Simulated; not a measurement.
# Dielectric function and optical constants of PbSe (Clausthalite)

Wanted: where PbSe (Clausthalite) starts to absorb, how strongly, and its refractive index.

Main program and level: unnamed code; DFT, PBE, plane-wave PAW, default files, scalar-relativistic, independent-particle optical response without local fields.

Experimental background.

For PbSe, cubic rock salt (undoped, melt-grown polycrystalline PbSe, 300 K), “Multiple valence bands convergence and strong phonon scattering lead to high thermoelectric performance in p-type PbSe” (2022, pmc:9296461) gives, by infrared diffuse reflectance: band gap (optical gap from Kubelka-Munk analysis) about 0.24 eV [optical gap from Kubelka-Munk diffuse reflectance of a polycrystalline sample …].

### 1. Set-up

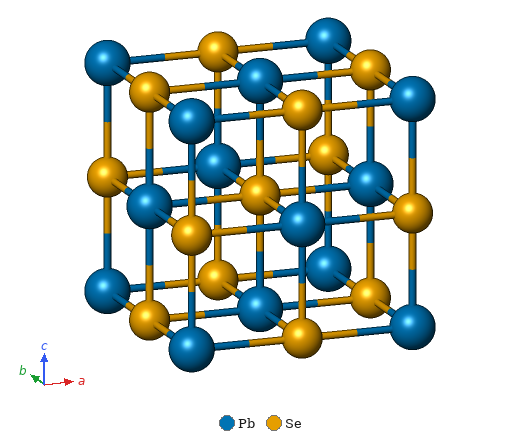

The starting structure, seen slightly off an axis (lead blue, selenium orange). This picture shows the conventional cell, with its axes. Some periodic images of atoms are drawn too.

### 2. Ground state and bands

The self-consistent density comes first; it also tells whether there is a gap, which decides the occupations and the need for a Drude term.

This step: DFT, PBE, plane-wave PAW, default files, scalar-relativistic, ground state.

Contents of input.yaml:

```yaml
crystal:
  lattice:
    - [0.0, 3.06065, 3.06065]
    - [3.06065, 0.0, 3.06065]
    - [3.06065, 3.06065, 0.0]
  atoms:
    - { symbol: Pb, position: [0.0, 0.0, 0.0] }
    - { symbol: Se, position: [0.5, 0.5, 0.5] }
kpoints:
  mp_grid: { grid: [6, 6, 6] }
  band_path:
    path:
      - [[0.0, 0.0, 0.0], [0.5, 0.0, 0.5], [0.5, 0.25, 0.75], [0.375, 0.375, 0.75], [0.0, 0.0, 0.0], [0.5, 0.5, 0.5], [0.625, 0.25, 0.625], [0.5, 0.25, 0.75], [0.5, 0.5, 0.5], [0.375, 0.375, 0.75]]
      - [[0.625, 0.25, 0.625], [0.5, 0.0, 0.5]]
    npoints: 6
scf:
  occupations: { method: fermi_dirac, width: 0.05 }
  n_extra_bands: 6
hamiltonian:
  xc: pbe
  pseudopotentials: { kind: paw }
output:
  forces: true
  stress: true
  populations: true
  write_bands: true
  write_density: true
  write_potential: true
  elf: true
  volumetric_format: npy
```

On the command line:

```sh
> dft run input.yaml --threads 4 --pin off --max-ram 8192MiB --backend cpu --events-out ev --progress --plain --runs-dir out
```

Numbers of over 12 decimals in the logs are rounded to 6 here.

Log:

```text
scf.n_extra_bands = 6 over 15 filled bands (N_el = 30.0): the run solves 21 bands
Engine: dft, aarch64-unknown-linux-gnu
Pseudopotentials: kind: paw
Pseudopotential: Pb, paw, valence charge 14, recommended cutoff 420 eV (normal), Pb.paw
Pseudopotential: Se, paw, valence charge 16, recommended cutoff 420 eV (normal), Se.paw
Functional definition: PBE
  parameter kappa = 0.804
  parameter beta = 0.066725
  exchange = pbe_x(kappa = kappa, mu = beta*pi^2/3)
  correlation = pbe_c(beta = beta)
Crystal: 2 atoms, lattice volume = 57.342 Å³
Basis set: ecut = 420 eV, 1139 PW (Γ), exchange–correlation on 60×60×60 points (8 copies of the dense FFT grid, shifted against one another)
Bands: 21, of which v1, the nominal top of the filled ones, is band 15 counted from 1 (14 counted from 0)
Symmetry: 48 space group operations
Space group: Fm-3m (ITA 225), of the structure as read, at distance tolerance 3.9e-5 Å
k-points: 16 of 216
Non-local potential: Pb, projectors of the file, l = 0: 2, l = 1: 2, l = 2: 2, l = 3: 2
Non-local potential: Se, projectors of the file, l = 0: 2, l = 1: 2, l = 2: 3, l = 3: 1
PAW form: soft (Blöchl's): semilocal exchange-correlation on the pseudo side does not see the compensation charge
PAW one-centre angular grid: Pb, 590 points (default); XC on 64 Gauss nodes
PAW one-centre angular grid: Se, 590 points (default); XC on 64 Gauss nodes
Initial density: superposition of atomic densities (neutral atoms: chi_scale 0, normalization atom), corrected by the library's trained network
Initial wavefunctions: pseudopotential atomic-orbital guess
Functional: x = pbe(κ = 0.804, μ = 0.219515), c = pbe(β = 0.066725)
SCF iter   1: F=—  HF=-17376.607150 eV  |F-HF|=—  |Δ(HF+E_count)|=         —  Δρ=5.32e-4  dr2=1.64e-4  ethr=1.77e-3  ⟨swp⟩=6.3  Hψ=1666  notcnv=0  defer=1
preconditioner: auto → none  [insulator: Δε(μ)=0.288 eV  Ē_g=17.144 eV  σ=0.050 eV  W_gap=0.89  n_scr=14 (ndim 8)  ℏωp=21.9 eV  f_vac=0.019  D(μ)=0.07/eV (n_scr^D=0)  ε∞_Penn≈2.6]
SCF iter   2: F=—  HF=-17376.606183 eV  |F-HF|=—  |Δ(HF+E_count)|=   9.67e-4  Δρ=3.84e-4  dr2=5.77e-5  ethr=5.46e-7  ⟨swp⟩=2.4  Hψ=718  notcnv=0  defer=4
SCF iter   3: F=—  HF=-17376.606178 eV  |F-HF|=—  |Δ(HF+E_count)|=   5.12e-6  Δρ=2.04e-4  dr2=1.18e-5  ethr=1.92e-7  ⟨swp⟩=2.1  Hψ=439  notcnv=0  defer=4
SCF iter   4: F=—  HF=-17376.606198 eV  |F-HF|=—  |Δ(HF+E_count)|=   2.00e-5  Δρ=5.18e-5  dr2=1.95e-6  ethr=3.92e-8  ⟨swp⟩=2.0  Hψ=550  notcnv=0  defer=4
SCF iter   5: F=—  HF=-17376.606198 eV  |F-HF|=—  |Δ(HF+E_count)|=   2.77e-7  Δρ=3.45e-5  dr2=8.95e-7  ethr=6.49e-9  ⟨swp⟩=2.1  Hψ=385  notcnv=0  defer=4
SCF iter   6: F=—  HF=-17376.606197 eV  |F-HF|=—  |Δ(HF+E_count)|=   3.84e-7  Δρ=1.58e-5  dr2=1.84e-7  ethr=2.98e-9  ⟨swp⟩=2.0  Hψ=411  notcnv=0  defer=4
SCF iter   7: F=-17376.606197 eV  HF=-17376.606197 eV  |F-HF|=4.74e-8  |Δ(HF+E_count)|=   9.00e-8  Δρ=7.36e-6  dr2=3.92e-8  ethr=3.33e-10  ⟨swp⟩=11.1  Hψ=2106  notcnv=0
SCF 1 converged in 7 iterations: F = -17376.606197 eV  dr2 = 3.92e-8
  greatest PAW one-centre occupation: 1.000 electrons in one spin orbital (limit 2), on the Se atom at site 1 (counted from 0), in its partial waves of l = 2
NSCF: frozen V_eff on 62 k-points
SCF converged after 7 iterations
Free energy (F): -17376.606197 eV
Harris-Foulkes:  -17376.606197 eV  (|F-HF|=4.74e-8)
Internal energy: -17376.605427 eV  (E = F + TS)
E sigma→0 (E₀):  -17376.605812 eV
Entropy (-TS):   -0.000771 eV (-0.385 meV/atom)
Fermi energy:    9.175156 eV
--- Per-component energies (eV) ---
  E_band       = -425.203452
  E_kinetic    = 406.243156
  E_local      = -3527.422126  (includes V_loc(G=0)·N_el)
  E_nonlocal   = -245.928278
  E_hartree    = 1642.731474
  E_xc         = -325.827515
  E_vxc        = -231.542543  (∫ρ·V_xc dr)
  E_paw        = -12314.694376  (= ΣΔE_a)
  E_vpaw       = -112.005079  (= ΣTr[D̂ρ^β])
  E_aug_tail   = -0.000502  (compensation charges beyond the density's cutoff)
  E_ewald      = -3011.707258
  E_smearing   = -0.000771  (= −TS)
  E_closure    = -0.000000  (closes the sum)
  Σ components = -17376.606197   (vs F -17376.606197, Δ=0.00e0)
--- Forces (eV/Å), atoms counted from 1 ---
  atom   1  Pb    -0.00000000     0.00000000     0.00000000
  atom   2  Se     0.00000000    -0.00000000     0.00000000
  max |Σ_I F_I| component: 1.31e-30 eV/Å
--- Stress (GPa, compression-positive) ---
        2.367378      -0.000000       0.000000
       -0.000000       2.367378       0.000000
       -0.000000       0.000000       2.367378
  P = ⅓ Tr σ = 2.3674 GPa (23.674 kbar)
--- Band table (eV; the first three rows and the last of 16) ---
  k-point 0: bands = [... 11 lower, 2.7316, 7.1445, 7.1445, 7.1445, 13.7410, 13.7410, 13.7410, 15.5499, ... 2 higher]
  k-point 1: bands = [... 11 lower, 2.0733, 7.2173, 7.2173, 7.5978, 12.1609, 12.6900, 12.6900, 15.3517, ... 2 higher]
  k-point 2: bands = [... 11 lower, 0.8659, 7.4138, 7.4138, 8.3560, 10.3722, 11.3102, 11.3102, 16.1180, ... 2 higher]
  k-point 15: bands = [... 11 lower, 1.1593, 4.3983, 5.2494, 7.3916, 11.9834, 13.4044, 14.5154, 15.5841, ... 2 higher]
--- Löwdin populations: 2 sites ---
  site symbol       q [e]
     0     Pb     13.5623
     1     Se     16.3833
  spilling = 0.001816 (of n_electrons = 30.000000)
```

Wall time 1.6 s (4 threads of Arm Neoverse V1, shared host); peak memory 0.33 GiB; 3.8 s of CPU time.

In the SCF lines HF is the Harris–Foulkes energy and dr2 the Hartree energy of the density residual, in eV; the loop may stop once dr2 is under the threshold and the program's other checks hold. Hψ counts applications of the Hamiltonian.

Read-outs, printed or worked out from the files:

* free energy: -17376.6062 eV
* Fermi energy: 9.175 eV
* gap by band count: 0.2878 eV
* electrons: 30
* symmetry operations: 48
* pressure: 2.367 GPa
* volume: 57.34 Å³
* gap on the path: 0.2878 eV
* least direct gap on the path: 0.2878 eV

There is a gap, 0.29 eV on the path, so no carriers' term is needed. The cell is left with a pressure of 2.4 GPa, as it stands unrelaxed at this level.

The electronic bands at the labelled points (eV, zero at the Fermi level; v1 is the highest filled band, c1 the lowest empty one):

| point | v4 | v3 | v2 | v1 | c1 | c2 | c3 | c4 |
| --- | --- | --- | --- | --- | --- | --- | --- | --- |
| Γ | -6.44 | -2.03 | -2.03 | -2.03 | 4.57 | 4.57 | 4.57 | 6.38 |
| X | -7.52 | -5.13 | -3.38 | -3.38 | 3.55 | 5.46 | 5.46 | 5.90 |
| W | -8.15 | -4.38 | -4.38 | -0.94 | 1.74 | 4.80 | 4.80 | 7.58 |
| K | -8.18 | -4.73 | -2.88 | -2.54 | 3.24 | 3.87 | 5.29 | 5.68 |
| Γ | -6.44 | -2.03 | -2.03 | -2.03 | 4.57 | 4.57 | 4.57 | 6.38 |
| L | -8.94 | -1.62 | -1.62 | -0.14 | 0.14 | 1.55 | 1.55 | 8.40 |
| U | -8.18 | -4.73 | -2.88 | -2.54 | 3.24 | 3.87 | 5.29 | 5.68 |
| W | -8.15 | -4.38 | -4.38 | -0.94 | 1.74 | 4.80 | 4.80 | 7.58 |
| L | -8.94 | -1.62 | -1.62 | -0.14 | 0.14 | 1.55 | 1.55 | 8.40 |
| K | -8.18 | -4.73 | -2.88 | -2.54 | 3.24 | 3.87 | 5.29 | 5.68 |
| jump to U | -8.18 | -4.73 | -2.88 | -2.54 | 3.24 | 3.87 | 5.29 | 5.68 |
| X | -7.52 | -5.13 | -3.38 | -3.38 | 3.55 | 5.46 | 5.46 | 5.90 |

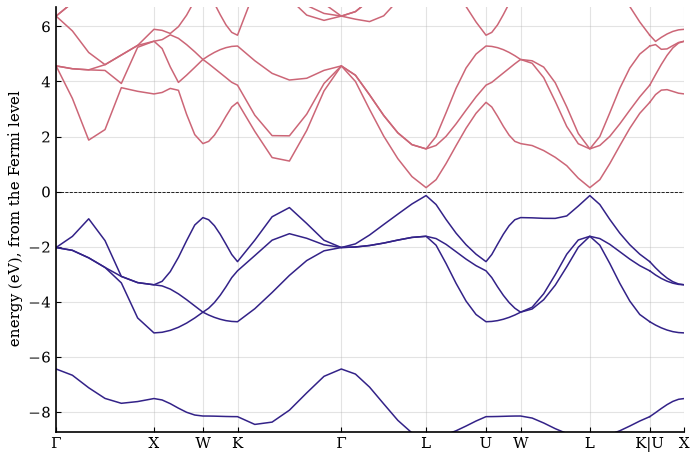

Electronic bands along the path; lines of filled and empty bands in two colours.

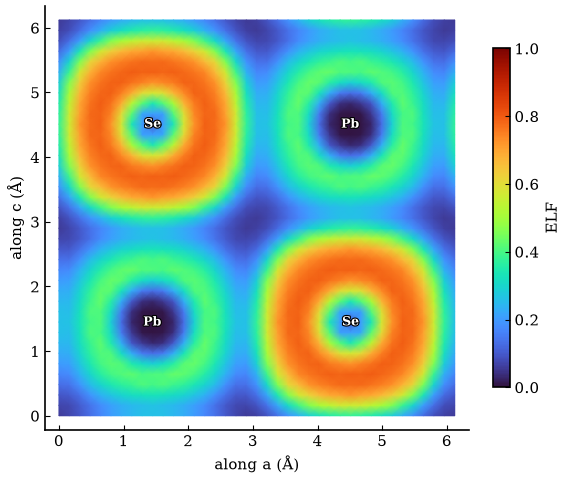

ELF in the ac plane of the conventional cell at fractional y = 0.000, with atoms of Pb and Se within 0.2 Å of it. It is the smooth field of the valence electrons, not physical close to the nuclei. The map starts off the cell's origin, so that atoms lie inside it.

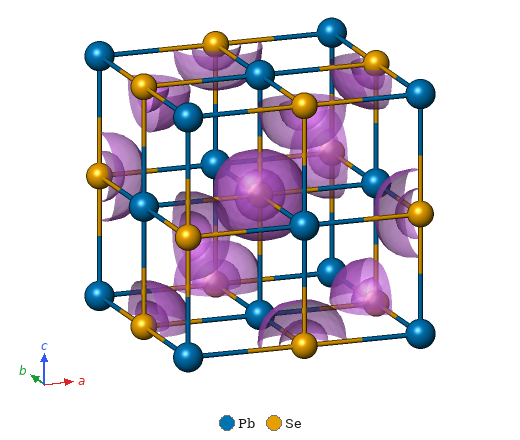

Surface of ELF = 0.72.

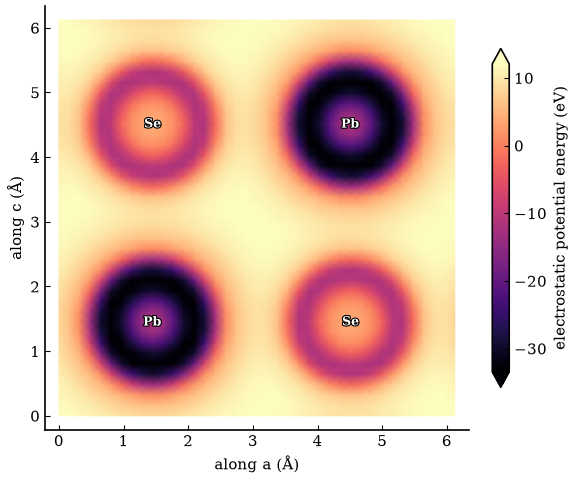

Electrostatic potential energy in the ac plane of the conventional cell at fractional y = 0.000, with atoms of Pb and Se within 0.2 Å of it. With pseudopotentials it is smooth inside the atoms' cores, unlike the true potential. The map starts off the cell's origin, so that atoms lie inside it.

### 3. Spectrum

The spectrum is a sum over vertical transitions between filled and empty bands at the fixed density, so many empty bands are needed.

This step: DFT, PBE, plane-wave PAW, default files, scalar-relativistic, independent-particle optical response without local fields.

input.yaml, the sections that differ from step 2:

```yaml
kpoints:
  mp_grid: { grid: [6, 6, 6] }
scf:
  occupations: { method: gaussian, width: 0.02 }
output:
  optics:
    e_range: [0, 22]
    de: 0.05
    sigma: 0.1
    nscf_kmesh: { grid: [10, 10, 10] }
    bands: { spectra_wanted_up_to: 22 }
# crystal, hamiltonian: as in step 2
```

Log:

```text
[...]
Crystal: 2 atoms, lattice volume = 57.342 Å³
Basis set: ecut = 420 eV, 1139 PW (Γ)
Bands: 19, of which v1, the nominal top of the filled ones, is band 15 counted from 1 (14 counted from 0)
Symmetry: 48 space group operations
[...]
k-points: 16 of 216
[...]
SCF iter   1: F=—  HF=-17376.606728 eV  |F-HF|=—  |Δ(HF+E_count)|=         —  Δρ=5.33e-4  dr2=1.50e-4  ethr=1.77e-3  ⟨swp⟩=6.2  Hψ=1462  notcnv=0
[...]
SCF iter  10: F=-17376.605996 eV  HF=-17376.605996 eV  |F-HF|=7.28e-12  |Δ(HF+E_count)|=  5.82e-11  Δρ=6.69e-9  dr2=3.51e-14  ethr=1.00e-12  ⟨swp⟩=1.5  Hψ=1017  notcnv=0
SCF 1 converged in 10 iterations: F = -17376.605996 eV  dr2 = 3.51e-14
[...]
NSCF: frozen V_eff on 47 k-points
[...]
output.optics: what the bands over the 49 summed would add to eps1, eps2 and the energy-loss function is held between a lower and an upper bound (6 Lanczos steps). eps1, eps2 and their loss function (loss_summed_bands) are given on every row as the summed bands alone make them. Along an axis, on a row where the two bounds hold the loss function to about 1 % of the greater of itself and 0.5 % of |1/eps|, its cell (loss_completed) is given, with the completed eps1 and eps2 that it is formed of (a cell that is left empty reads nan in the table and null in the record). The two bounds hold it so along every axis on all 441 rows up to 22.000 eV. [rest of the remark cut]
SCF converged after 10 iterations
Free energy (F): -17376.605996 eV
[...]
Internal energy: -17376.605996 eV  (E = F + TS)
E sigma→0 (E₀):  -17376.605996 eV
Fermi energy:    9.175880 eV
[...]
--- Band table (eV; the first three rows and the last of 16) ---
  k-point 0: bands = [... 11 lower, 2.7323, 7.1455, 7.1455, 7.1455, 13.7415, 13.7415, 13.7415, 15.5503]
  k-point 1: bands = [... 11 lower, 2.0739, 7.2183, 7.2183, 7.5988, 12.1615, 12.6904, 12.6904, 15.3522]
  k-point 2: bands = [... 11 lower, 0.8664, 7.4148, 7.4148, 8.3569, 10.3728, 11.3106, 11.3106, 16.1187]
  k-point 15: bands = [... 11 lower, 1.1596, 4.3990, 5.2502, 7.3925, 11.9840, 13.4052, 14.5164, 15.5846]
```

Wall time 9.6 s (4 threads); peak memory 0.81 GiB; 35 s of CPU time.

Read-outs, printed or worked out from the files:

* electronic dielectric constant ε∞, mean over x, y and z (by symmetry where fewer were run): 22.89
* absorption onset, first axis (α over 10⁴ cm⁻¹, or the direct gap if that lies higher): 0.5418 eV
* main peak of Im epsilon, first axis: 2.546 eV
* centre of weight of the strongest loss peak in the window: 14.91 eV
* photocurrent from vertical transitions in a film 500 nm thick on a perfect mirror (two passes), AM1.5G, no front reflection, all carriers collected: 64.36 mA/cm²
* least direct gap on the mesh: 0.2874 eV
* bands summed: 49
* spectra valid up to: 33.24 eV
* program's estimate of the k-sum error in Im epsilon: 0.29 %
* electrons in the f-sum: 20.84

The Im ε, any direction has structure finer than the step of the table below, so its rows give means over 1 eV, whole bins alone (the curve runs from 0 to 22 eV). Peaks (eV: height): 2.5: 52.8.

Table of Im ε, any direction by photon energy; means over each step:

```
photon energy (eV)  Im ε, any direction
                 1                 4.90
                 2                 27.5
                 3                 29.3
                 4                 8.75
                 5                 3.56
                 6                 2.59
                 7                 3.11
                 8                 3.79
                 9                 2.42
                10                 2.04
                11                 1.53
                12                 1.15
                13                0.811
                14                0.463
                15                0.345
                16                0.323
                17                0.310
                18                0.503
                19                0.623
                20                0.465
                21                0.549
```

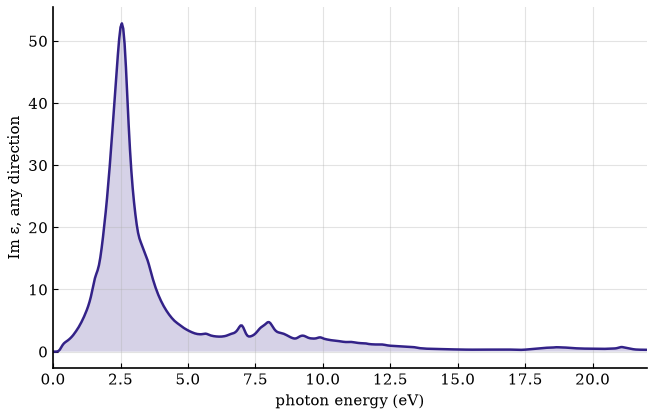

Im ε, any direction, plotted against photon energy.

The Re ε, any direction by photon energy:

```
photon energy (eV)  Re ε, any direction
                 0                 22.9
                 1                 26.6
                 2                 34.2
                 3                -15.0
                 4                -9.13
                 5                -4.25
                 6                -1.49
                 7               -0.819
                 8               -0.953
                 9               -0.904
                10                -1.11
                11               -0.820
                12               -0.658
                13               -0.531
                14               -0.238
                15               0.0731
                16                0.324
                17                0.484
                18                0.763
                19                0.495
                20                0.538
                21                0.644
                22                0.504
```

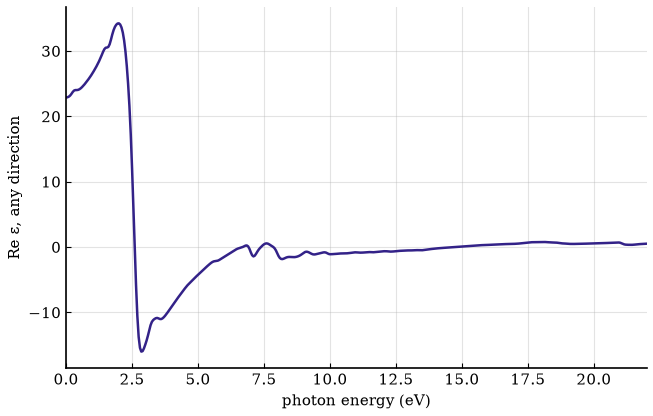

Re ε, any direction against photon energy.

[end of part 1 of 2]

[Logs are printed without paths, hosts, clocks, repeated set-up lines and the standing remarks that a program may print on its own settings, such as how far it seeks lower states.]

[Hosts, paths, dates, database ids (printed as entryN), source tags and the programs' standing remarks are cut or masked in the printed files.]
